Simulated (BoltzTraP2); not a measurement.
# FeS₂: the thermopower peaks and the band gap

Marcasite (FeS₂) (space group Pnnm, No. 58); a = 4.440 Å, b = 5.390 Å and c = 3.370 Å. Bands from the unnamed code with PBE and spin–orbit coupling, interpolated and summed by BoltzTraP2 with a constant relaxation time.

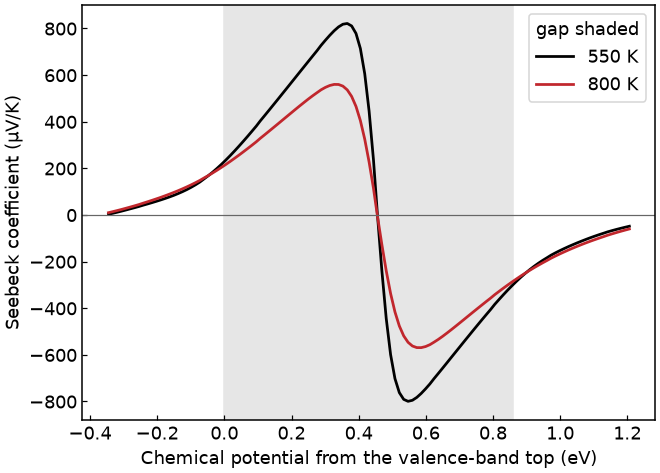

At 550 K S reaches 822 µV/K on the hole side of the gap and −799 µV/K on the electron side. It passes through zero at 0.46 eV, where the parts of holes and electrons cancel, close to the middle of the gap. The rule of Goldsmid and Sharp, E_g ≈ 2e|S|T at the largest |S|, gives 0.90 eV; the gap of these bands is 0.86 eV. PBE tends to make gaps too small, and the peaks with them.

Values given without a source come from calculations.

Measured cost of this study's runs, whether or not they are used above (PBE, spin-orbit, FeS2, 6 atoms), all on 4 threads of Arm Neoverse V1, shared host:

| program | run | k-mesh | cutoff | dense mesh | wall time |
| --- | --- | --- | --- | --- | --- |
| unnamed code | SCF | 6×6×8 | 420 eV | – | 37 s |
| unnamed code | SCF, dense-mesh levels and bands, from a saved state | 6×6×8 | 420 eV | 10×8×14 | 2.8 min |
| BoltzTraP2 | BoltzTraP2 interpolation and integration | – | – | 10×8×14 | 5.9 s |
